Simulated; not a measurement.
## LaTaO₄: molecular dynamics (part 1 of 7)

System: LaTaO₄ (disordered cell, 24 atoms in the cell).
Method: DFT PBEsol, scalar-relativistic, plane waves, PAW, no spin polarisation.

The structure derives from an entry of the Crystallography Open Database. It belongs to a series of runs on one base structure; here: melt, thermostat set to 3794 K.

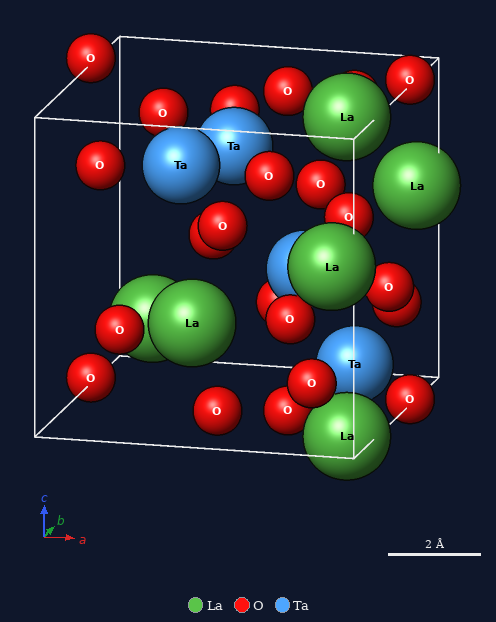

Fig. 1: The input geometry (spheres-only view of the cell of the calculation, seen slightly off an axis).

**The input**
```yaml
crystal:
  lattice:
    - [7.1940154063, 0.0, 0.0]
    - [0.0, 7.1940154063, 0.0]
    - [0.0, 0.0, 7.1940154063]
  atoms:
    - { symbol: La, position: [0.8946691988, 0.312505169, -0.0167478096] }
    - { symbol: La, position: [0.4544731718, 0.1454774477, 0.350614067] }
    - { symbol: La, position: [-0.0739666195, 1.0171767207, 0.5915548911] }
    - { symbol: La, position: [0.2166353437, 0.57535601, 0.2393536715] }
    - { symbol: O, position: [0.7364522733, -0.0033340212, 0.8680936372] }
    - { symbol: O, position: [0.8633017375, 1.0175703813, 0.2218407815] }
    - { symbol: O, position: [0.4109155782, 0.5597024433, 0.5194778978] }
    - { symbol: O, position: [0.4016001964, 0.8462987158, 0.8365649307] }
    - { symbol: O, position: [0.5297398997, 0.2214661646, 0.640613307] }
    - { symbol: O, position: [0.9912042993, 0.6939240074, 1.0090694265] }
    - { symbol: O, position: [0.5150009822, 0.2161945606, 0.0620574151] }
    - { symbol: O, position: [-0.0914394761, 0.2848909662, 0.6773934618] }
    - { symbol: O, position: [0.9279330976, 0.6867926632, 0.3582882235] }
    - { symbol: O, position: [0.7135341961, 0.6850182717, 0.6648412229] }
    - { symbol: O, position: [0.2770089981, 0.4748677626, 0.9136267618] }
    - { symbol: O, position: [0.1910590849, 0.2802826914, 0.2778095246] }
    - { symbol: O, position: [0.5625724677, 0.7827816153, 0.2620120883] }
    - { symbol: O, position: [0.174490035, 0.1169366414, 0.8324492876] }
    - { symbol: O, position: [0.7049127245, 0.3604504374, 0.3244167364] }
    - { symbol: O, position: [0.6432969265, 0.5647123019, 0.9830233327] }
    - { symbol: Ta, position: [0.4645112376, 0.6022390494, 0.7890067896] }
    - { symbol: Ta, position: [0.7815568472, 0.8282699805, 1.06960377] }
    - { symbol: Ta, position: [0.4281293306, 0.1129070421, 0.8511086861] }
    - { symbol: Ta, position: [0.6876942459, 0.5971380039, 0.4215103567] }
basis:
  ecutwfc: 420
kpoints:
  mp_grid: { grid: [1, 1, 1] }
hamiltonian:
  xc: pbesol
scf:
  occupations: { method: gaussian, width: 0.1 }
  convergence: { dr2_threshold: 1.0e-06 }
output:
  forces: true
  stress: true
  eigenvalues: true
md:
  timestep: 2.0
  n_steps: 240
  ensemble: nvt_langevin
  friction: 0.04
  temperature: 3794
  initial_velocities: maxwell_boltzmann
  seed: 205751
```

Machine: 8 threads of Arm Neoverse V1, 24 GiB of memory available, shared host.

Launched with:
```bash
dft run input.yaml --threads 8 --pin off --max-ram 14336MiB --backend cpu --events-out ev --progress --plain --runs-dir out
```

**The program's output**
```
Warning: md: disabling space-group detection — thermal motion breaks the input geometry's symmetry, so no spatial operation reduces the k-mesh or symmetrises the density; time reversal is kept, so that k and −k are solved as one point where they differ and the mesh holds both, and exact exchange and, on two spinor components, a DFT+U term hold to it where the run has them: on two components no moment then forms, and a state that bears one, which a typed moment (crystal.atoms[].spin; refused beside efield: under a hybrid functional) reaches, can lie lower, under hf by electronvolts; crystal.symmetry.detect: false (a key that needs symmetry detection or time reversal refuses this as the deck is read) with time_reversal: false beside it drops time reversal too
Warning: scf.convergence.dr2_threshold = 1e-6 eV is looser than this run's default, which is 1e-7 eV or tighter. The error in the forces grows as the threshold's square root, so leave the key out unless less accurate forces are enough
Warning: output.stress: scf.convergence.dr2_threshold = 1e-6 eV is looser than the 2.4e-9 eV advised for a printed stress (1e-10 eV for each atom of the cell: 24). What an SCF threshold leaves in a stress goes as its square root, and in the free energy as the threshold itself, and one threshold admits the most on a small cell: of the crystals measured, under no hybrid functional and no lock of the moments, on runs that ended without the residual-converged pass, on stresses that held no estimate of that error, the worst erred by over 100 MPa in a component at 1e-7 eV an atom and by under 5 at 1e-10. Set scf.convergence.dr2_threshold to 2.4e-9 eV or tighter. The threshold is an SCF's pass mark: one that does not reach it within its budget of iterations ends unconverged, or closes short of it on a stop that the run arms, and scf.convergence.dr2_threshold's page says what that costs each kind of run
Engine: dft, aarch64-unknown-linux-gnu
Pseudopotentials: kind: paw
Pseudopotential: La, paw, valence charge 11, recommended cutoff 420 eV (normal), La.paw
Pseudopotential: O, paw, valence charge 6, recommended cutoff 420 eV (normal), O.paw
Pseudopotential: Ta, paw, valence charge 13, recommended cutoff 420 eV (normal), Ta.paw
Functional definition: PBEsol
  exchange = pbesol_x
  correlation = pbesol_c
Crystal: 24 atoms, lattice volume = 372.318 Å³
Basis set: ecut = 420 eV, 7153 PW (Γ), exchange–correlation on 100×100×100 points (8 copies of the dense FFT grid, shifted against one another)
Bands: 120, of which v1, the nominal top of the filled ones, is band 96 counted from 1 (95 counted from 0)
Symmetry: 1 space group operations
k-points: 1
Non-local potential: La, projectors of the file, l = 0: 3, l = 1: 2, l = 2: 2, l = 3: 3
Non-local potential: O, projectors of the file, l = 0: 2, l = 1: 2, l = 2: 1
Non-local potential: Ta, projectors of the file, l = 0: 3, l = 1: 2, l = 2: 2, l = 3: 1
PAW form: soft (Blöchl's): semilocal exchange-correlation on the pseudo side does not see the compensation charge
PAW frozen core: La, regenerated for the run's functional, and the local potential with it (the file was generated under x = pbe(κ = 0.804, μ = 0.2195149727645171), c = pbe(β = 0.06672455060314922))
PAW frozen core: O, regenerated for the run's functional, and the local potential with it (the file was generated under x = pbe(κ = 0.804, μ = 0.2195149727645171), c = pbe(β = 0.06672455060314922))
PAW frozen core: Ta, regenerated for the run's functional, and the local potential with it (the file was generated under x = pbe(κ = 0.804, μ = 0.2195149727645171), c = pbe(β = 0.06672455060314922))
PAW one-centre angular grid: La, 590 points (default); XC on 64 Gauss nodes
PAW one-centre angular grid: O, 110 points (default); XC on 64 Gauss nodes
PAW one-centre angular grid: Ta, 590 points (default); XC on 64 Gauss nodes
Initial density: superposition of atomic densities (neutral atoms: chi_scale 0, normalization atom), corrected by the library's trained network
Initial wavefunctions: pseudopotential atomic-orbital guess
Functional: x = pbesol(κ = 0.804, μ = 0.12345679012345678), c = pbesol(β = 0.046)
SCF iter   1: F=—  HF=-72872.026031 eV  |F-HF|=—  |Δ(HF+E_count)|=         —  Δρ=1.69e-2  dr2=1.08e0  ethr=1.77e-3  ⟨swp⟩=6.0  Hψ=533  notcnv=0
preconditioner: auto → Resta (q_TF=auto, 2.443 Å⁻¹)  ε∞=5.4  [insulator: Δε(μ)=2.682 eV  Ē_g=11.360 eV  σ=0.100 eV  W_gap=1.00  n_scr=80 (ndim 8)  ℏωp=23.7 eV  f_vac=0.094  D(μ)=0.00/eV (n_scr^D=0)  ε∞_Penn≈5.4]
SCF iter   2: F=—  HF=-72871.844986 eV  |F-HF|=—  |Δ(HF+E_count)|=   1.81e-1  Δρ=6.71e-3  dr2=1.37e-1  ethr=5.65e-4  ⟨swp⟩=3.0  Hψ=209  notcnv=0  defer=20
SCF iter   3: F=—  HF=-72871.821838 eV  |F-HF|=—  |Δ(HF+E_count)|=   2.31e-2  Δρ=2.07e-3  dr2=1.89e-2  ethr=7.16e-5  ⟨swp⟩=2.0  Hψ=165  notcnv=0  defer=20
SCF iter   4: F=—  HF=-72871.824144 eV  |F-HF|=—  |Δ(HF+E_count)|=   2.31e-3  Δρ=1.23e-3  dr2=6.26e-3  ethr=9.87e-6  ⟨swp⟩=2.0  Hψ=158  notcnv=0  defer=20
SCF iter   5: F=—  HF=-72871.824275 eV  |F-HF|=—  |Δ(HF+E_count)|=   1.32e-4  Δρ=3.40e-4  dr2=8.58e-4  ethr=3.26e-6  ⟨swp⟩=2.0  Hψ=148  notcnv=0  defer=20
SCF iter   6: F=—  HF=-72871.824943 eV  |F-HF|=—  |Δ(HF+E_count)|=   6.68e-4  Δρ=2.21e-4  dr2=2.33e-4  ethr=4.47e-7  ⟨swp⟩=2.0  Hψ=216  notcnv=0  defer=20
SCF iter   7: F=—  HF=-72871.825064 eV  |F-HF|=—  |Δ(HF+E_count)|=   1.21e-4  Δρ=1.27e-4  dr2=7.04e-5  ethr=1.21e-7  ⟨swp⟩=2.0  Hψ=171  notcnv=0  defer=20
SCF iter   8: F=—  HF=-72871.825081 eV  |F-HF|=—  |Δ(HF+E_count)|=   1.67e-5  Δρ=4.60e-5  dr2=9.81e-6  ethr=3.67e-8  ⟨swp⟩=2.0  Hψ=148  notcnv=0  defer=20
SCF iter   9: F=—  HF=-72871.825093 eV  |F-HF|=—  |Δ(HF+E_count)|=   1.21e-5  Δρ=2.13e-5  dr2=1.72e-6  ethr=5.11e-9  ⟨swp⟩=2.0  Hψ=169  notcnv=0  defer=20
SCF iter  10: F=-72871.825093 eV  HF=-72871.825094 eV  |F-HF|=5.07e-7  |Δ(HF+E_count)|=   5.70e-7  Δρ=1.65e-5  dr2=9.61e-7  ethr=5.21e-10  ⟨swp⟩=16.0  Hψ=716  notcnv=0
SCF 1 converged in 10 iterations: F = -72871.825093 eV  dr2 = 9.61e-7
  greatest PAW one-centre occupation: 1.000 electrons in one spin orbital (limit 2), on the Ta atom at site 22 (counted from 0), in its partial waves of l = 0
md step     0: t =     0.00 fs  T =  3635.9 K  F+E_penalty+E_count = -72871.82509327 eV  E_kin = 11.279486 eV  P_inst = 4.4778 GPa  (10 SCF iters)
Initial density: handed on by an earlier stage of this run
Initial wavefunctions: those handed on with the density
iter 1 solved again at ethr=4.69e-5 eV; its pass at ethr=3.10e-3 eV (dr2=9.01e-2 eV) is discarded
SCF iter   1: F=—  HF=-72871.667920 eV  |F-HF|=—  |Δ(HF+E_count)|=         —  Δρ=5.62e-3  dr2=9.89e-2  ethr=4.69e-5  ⟨swp⟩=2.0  Hψ=674  notcnv=0
preconditioner: auto → Resta (q_TF=auto, 2.443 Å⁻¹)  ε∞=5.2  [insulator: Δε(μ)=2.896 eV  Ē_g=11.510 eV  σ=0.100 eV  W_gap=1.00  n_scr=80 (ndim 8)  ℏωp=23.7 eV  f_vac=0.096  D(μ)=0.00/eV (n_scr^D=0)  ε∞_Penn≈5.2]
SCF iter   2: F=—  HF=-72871.649410 eV  |F-HF|=—  |Δ(HF+E_count)|=   1.85e-2  Δρ=2.87e-3  dr2=2.23e-2  ethr=4.69e-5  ⟨swp⟩=4.0  Hψ=207  notcnv=0
SCF iter   3: F=—  HF=-72871.646604 eV  |F-HF|=—  |Δ(HF+E_count)|=   2.81e-3  Δρ=1.53e-3  dr2=8.47e-3  ethr=1.16e-5  ⟨swp⟩=4.0  Hψ=227  notcnv=0
SCF iter   4: F=—  HF=-72871.645125 eV  |F-HF|=—  |Δ(HF+E_count)|=   1.48e-3  Δρ=3.60e-4  dr2=5.53e-4  ethr=4.41e-6  ⟨swp⟩=2.0  Hψ=188  notcnv=0
SCF iter   5: F=—  HF=-72871.645157 eV  |F-HF|=—  |Δ(HF+E_count)|=   3.21e-5  Δρ=1.75e-4  dr2=1.10e-4  ethr=2.88e-7  ⟨swp⟩=2.0  Hψ=162  notcnv=0
SCF iter   6: F=—  HF=-72871.645153 eV  |F-HF|=—  |Δ(HF+E_count)|=   3.51e-6  Δρ=6.95e-5  dr2=1.86e-5  ethr=5.72e-8  ⟨swp⟩=2.0  Hψ=176  notcnv=0
SCF iter   7: F=—  HF=-72871.645161 eV  |F-HF|=—  |Δ(HF+E_count)|=   7.73e-6  Δρ=2.57e-5  dr2=2.96e-6  ethr=9.71e-9  ⟨swp⟩=2.0  Hψ=162  notcnv=0
SCF iter   8: F=-72871.645162 eV  HF=-72871.645162 eV  |F-HF|=2.01e-7  |Δ(HF+E_count)|=   1.39e-6  Δρ=1.57e-5  dr2=9.43e-7  ethr=5.21e-10  ⟨swp⟩=18.0  Hψ=724  notcnv=0
SCF 2 converged in 8 iterations: F = -72871.645162 eV  dr2 = 9.43e-7
[... from here on the iterations of each SCF are left out, up to the last one ...]
md step     1: t =     2.00 fs  T =  4023.7 K  F+E_penalty+E_count = -72871.64516211 eV  E_kin = 12.482429 eV  P_inst = 6.3987 GPa  (8 SCF iters)
[... from here on the SCF iterations and repeated set-up lines of each step are left out, up to the last step ...]
SCF 3 converged in 9 iterations: F = -72870.979322 eV  dr2 = 9.21e-8
md step     2: t =     4.00 fs  T =  4131.6 K  F+E_penalty+E_count = -72870.97932199 eV  E_kin = 12.817284 eV  P_inst = 8.2850 GPa  (9 SCF iters)
SCF 4 converged in 9 iterations: F = -72869.931177 eV  dr2 = 1.00e-7
md step     3: t =     6.00 fs  T =  4041.2 K  F+E_penalty+E_count = -72869.93117659 eV  E_kin = 12.536841 eV  P_inst = 9.9507 GPa  (9 SCF iters)
SCF 5 converged in 9 iterations: F = -72868.806724 eV  dr2 = 1.09e-7
md step     4: t =     8.00 fs  T =  3916.5 K  F+E_penalty+E_count = -72868.80672442 eV  E_kin = 12.149863 eV  P_inst = 11.1268 GPa  (9 SCF iters)
SCF 6 converged in 7 iterations: F = -72867.959730 eV  dr2 = 3.32e-7
md step     5: t =    10.00 fs  T =  4130.5 K  F+E_penalty+E_count = -72867.95972974 eV  E_kin = 12.813825 eV  P_inst = 11.5977 GPa  (7 SCF iters)
SCF 7 converged in 7 iterations: F = -72867.262374 eV  dr2 = 4.71e-7
md step     6: t =    12.00 fs  T =  3646.3 K  F+E_penalty+E_count = -72867.26237405 eV  E_kin = 11.311831 eV  P_inst = 10.8682 GPa  (7 SCF iters)
SCF 8 converged in 7 iterations: F = -72866.555876 eV  dr2 = 5.49e-7
md step     7: t =    14.00 fs  T =  3003.2 K  F+E_penalty+E_count = -72866.55587553 eV  E_kin = 9.316682 eV  P_inst = 9.9911 GPa  (7 SCF iters)
SCF 9 converged in 7 iterations: F = -72866.137655 eV  dr2 = 3.83e-7
md step     8: t =    16.00 fs  T =  3344.9 K  F+E_penalty+E_count = -72866.13765457 eV  E_kin = 10.376645 eV  P_inst = 9.8544 GPa  (7 SCF iters)
SCF 10 converged in 9 iterations: F = -72865.847711 eV  dr2 = 1.18e-7
md step     9: t =    18.00 fs  T =  3433.1 K  F+E_penalty+E_count = -72865.84771108 eV  E_kin = 10.650258 eV  P_inst = 9.3065 GPa  (9 SCF iters)
SCF 11 converged in 9 iterations: F = -72865.525255 eV  dr2 = 2.34e-7
md step    10: t =    20.00 fs  T =  3127.8 K  F+E_penalty+E_count = -72865.52525483 eV  E_kin = 9.703255 eV  P_inst = 8.4840 GPa  (9 SCF iters)
SCF 12 converged in 7 iterations: F = -72865.340901 eV  dr2 = 5.05e-7
md step    11: t =    22.00 fs  T =  2954.5 K  F+E_penalty+E_count = -72865.34090056 eV  E_kin = 9.165436 eV  P_inst = 7.5628 GPa  (7 SCF iters)
SCF 13 converged in 7 iterations: F = -72865.267799 eV  dr2 = 5.22e-7
md step    12: t =    24.00 fs  T =  3074.2 K  F+E_penalty+E_count = -72865.26779908 eV  E_kin = 9.537056 eV  P_inst = 6.6020 GPa  (7 SCF iters)
SCF 14 converged in 7 iterations: F = -72865.322896 eV  dr2 = 6.96e-7
md step    13: t =    26.00 fs  T =  3149.3 K  F+E_penalty+E_count = -72865.32289633 eV  E_kin = 9.769822 eV  P_inst = 5.8548 GPa  (7 SCF iters)
SCF 15 converged in 8 iterations: F = -72865.298402 eV  dr2 = 2.26e-7
md step    14: t =    28.00 fs  T =  3732.8 K  F+E_penalty+E_count = -72865.29840185 eV  E_kin = 11.579991 eV  P_inst = 6.0700 GPa  (8 SCF iters)
SCF 16 converged in 8 iterations: F = -72864.932279 eV  dr2 = 2.51e-7
md step    15: t =    30.00 fs  T =  3352.9 K  F+E_penalty+E_count = -72864.93227899 eV  E_kin = 10.401349 eV  P_inst = 6.0542 GPa  (8 SCF iters)
SCF 17 converged in 7 iterations: F = -72864.228906 eV  dr2 = 4.04e-7
md step    16: t =    32.00 fs  T =  3695.7 K  F+E_penalty+E_count = -72864.22890559 eV  E_kin = 11.465102 eV  P_inst = 7.2021 GPa  (7 SCF iters)
SCF 18 converged in 8 iterations: F = -72863.329674 eV  dr2 = 3.44e-7
md step    17: t =    34.00 fs  T =  3770.4 K  F+E_penalty+E_count = -72863.32967425 eV  E_kin = 11.696758 eV  P_inst = 8.2126 GPa  (8 SCF iters)
SCF 19 converged in 8 iterations: F = -72862.509751 eV  dr2 = 1.92e-7
md step    18: t =    36.00 fs  T =  3713.3 K  F+E_penalty+E_count = -72862.50975114 eV  E_kin = 11.519450 eV  P_inst = 8.7130 GPa  (8 SCF iters)
SCF 20 converged in 7 iterations: F = -72861.946954 eV  dr2 = 6.07e-7
md step    19: t =    38.00 fs  T =  3593.3 K  F+E_penalty+E_count = -72861.94695388 eV  E_kin = 11.147131 eV  P_inst = 8.7151 GPa  (7 SCF iters)
SCF 21 converged in 10 iterations: F = -72861.557674 eV  dr2 = 9.78e-8
md step    20: t =    40.00 fs  T =  3121.0 K  F+E_penalty+E_count = -72861.55767397 eV  E_kin = 9.682177 eV  P_inst = 8.2679 GPa  (10 SCF iters)
SCF 22 converged in 7 iterations: F = -72861.235265 eV  dr2 = 7.46e-7
md step    21: t =    42.00 fs  T =  2804.8 K  F+E_penalty+E_count = -72861.23526535 eV  E_kin = 8.701252 eV  P_inst = 7.9986 GPa  (7 SCF iters)
SCF 23 converged in 8 iterations: F = -72861.346705 eV  dr2 = 3.95e-7
md step    22: t =    44.00 fs  T =  2879.4 K  F+E_penalty+E_count = -72861.34670501 eV  E_kin = 8.932540 eV  P_inst = 7.3224 GPa  (8 SCF iters)
SCF 24 converged in 8 iterations: F = -72861.689481 eV  dr2 = 1.90e-7
md step    23: t =    46.00 fs  T =  3727.8 K  F+E_penalty+E_count = -72861.68948136 eV  E_kin = 11.564646 eV  P_inst = 6.4855 GPa  (8 SCF iters)
SCF 25 converged in 8 iterations: F = -72861.710091 eV  dr2 = 2.28e-7
md step    24: t =    48.00 fs  T =  3846.3 K  F+E_penalty+E_count = -72861.71009096 eV  E_kin = 11.932273 eV  P_inst = 5.1272 GPa  (8 SCF iters)
SCF 26 converged in 8 iterations: F = -72861.346823 eV  dr2 = 3.76e-7
md step    25: t =    50.00 fs  T =  3893.0 K  F+E_penalty+E_count = -72861.34682261 eV  E_kin = 12.077077 eV  P_inst = 4.4317 GPa  (8 SCF iters)
SCF 27 converged in 8 iterations: F = -72860.500433 eV  dr2 = 9.84e-8
md step    26: t =    52.00 fs  T =  3465.6 K  F+E_penalty+E_count = -72860.50043259 eV  E_kin = 10.751078 eV  P_inst = 3.8738 GPa  (8 SCF iters)
SCF 28 converged in 8 iterations: F = -72859.695484 eV  dr2 = 5.09e-7
md step    27: t =    54.00 fs  T =  3161.2 K  F+E_penalty+E_count = -72859.69548363 eV  E_kin = 9.806945 eV  P_inst = 3.4584 GPa  (8 SCF iters)
SCF 29 converged in 8 iterations: F = -72859.185381 eV  dr2 = 6.73e-7
md step    28: t =    56.00 fs  T =  2935.7 K  F+E_penalty+E_count = -72859.18538080 eV  E_kin = 9.107322 eV  P_inst = 3.2461 GPa  (8 SCF iters)
SCF 30 converged in 8 iterations: F = -72858.857658 eV  dr2 = 4.86e-7
md step    29: t =    58.00 fs  T =  3330.8 K  F+E_penalty+E_count = -72858.85765764 eV  E_kin = 10.332821 eV  P_inst = 3.4805 GPa  (8 SCF iters)
SCF 31 converged in 10 iterations: F = -72858.565789 eV  dr2 = 3.08e-7
md step    30: t =    60.00 fs  T =  3996.5 K  F+E_penalty+E_count = -72858.56578928 eV  E_kin = 12.398203 eV  P_inst = 3.6421 GPa  (10 SCF iters)
SCF 32 converged in 8 iterations: F = -72858.372070 eV  dr2 = 6.04e-7
md step    31: t =    62.00 fs  T =  3814.7 K  F+E_penalty+E_count = -72858.37207002 eV  E_kin = 11.834074 eV  P_inst = 2.9659 GPa  (8 SCF iters)
SCF 33 converged in 8 iterations: F = -72858.616793 eV  dr2 = 9.54e-7
md step    32: t =    64.00 fs  T =  4158.7 K  F+E_penalty+E_count = -72858.61679350 eV  E_kin = 12.901297 eV  P_inst = 3.0404 GPa  (8 SCF iters)
SCF 34 converged in 8 iterations: F = -72859.102738 eV  dr2 = 3.64e-7
md step    33: t =    66.00 fs  T =  4920.3 K  F+E_penalty+E_count = -72859.10273804 eV  E_kin = 15.263822 eV  P_inst = 3.7512 GPa  (8 SCF iters)
SCF 35 converged in 8 iterations: F = -72859.529099 eV  dr2 = 6.19e-7
md step    34: t =    68.00 fs  T =  3974.8 K  F+E_penalty+E_count = -72859.52909924 eV  E_kin = 12.330863 eV  P_inst = 3.1348 GPa  (8 SCF iters)
SCF 36 converged in 8 iterations: F = -72859.566734 eV  dr2 = 1.44e-7
md step    35: t =    70.00 fs  T =  4003.3 K  F+E_penalty+E_count = -72859.56673447 eV  E_kin = 12.419214 eV  P_inst = 3.9562 GPa  (8 SCF iters)
SCF 37 converged in 8 iterations: F = -72859.211106 eV  dr2 = 1.83e-7
md step    36: t =    72.00 fs  T =  3500.8 K  F+E_penalty+E_count = -72859.21110570 eV  E_kin = 10.860465 eV  P_inst = 4.6419 GPa  (8 SCF iters)
SCF 38 converged in 8 iterations: F = -72859.091810 eV  dr2 = 5.93e-7
```

Time and hardware: the PBEsol dynamics run behind this (24 atoms in its input) took 4.6 min on 8 threads of Arm Neoverse V1. The machine was shared, and the program was a development build.
